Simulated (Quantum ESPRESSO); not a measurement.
# Structure of MnAlGe

MnAlGe in the tetragonal space group P4/nmm, a = 3.937 Å and c = 5.994 Å. The picture shows the structure after relaxing cell and atoms with PBEsol+U in Quantum ESPRESSO.

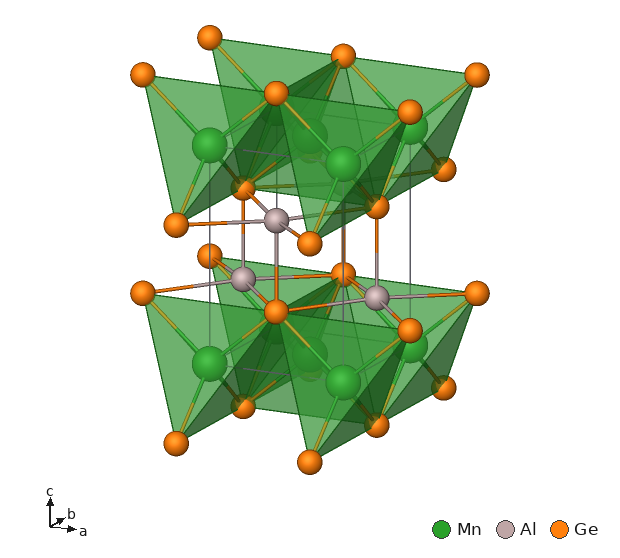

The Mn atoms sit inside the shaded polyhedra. The frame is the conventional cell. Atoms beyond the cell are drawn where they complete the neighbours of those inside.

Around each Mn lie four Ge, at the corners of a distorted tetrahedron, 2.59 Å away. Around each Al lie five Ge, at the corners of a distorted square pyramid, one at 2.51 Å and four at 2.79 Å. The MnGe₄ tetrahedra share edges and corners with one another. The AlGe₅ square pyramids share edges and corners with one another. Each Ge is bound to five Al and four Mn. Taken together, the bonds run through the whole crystal in three dimensions.

The conventional cell holds 2 formula units in 92.9 Å³, which makes a density of 5.52 g/cm³.

Measured cost: 12 min on 4 MPI ranks of Arm Neoverse V1, shared host (Quantum ESPRESSO's pw.x, cell relaxation, PBEsol+U, spin-polarised, MnAlGe, 6 atoms, k-mesh 6×6×4, cutoff 612.3 eV).

[This study's Quantum ESPRESSO runs used version 7.5.]
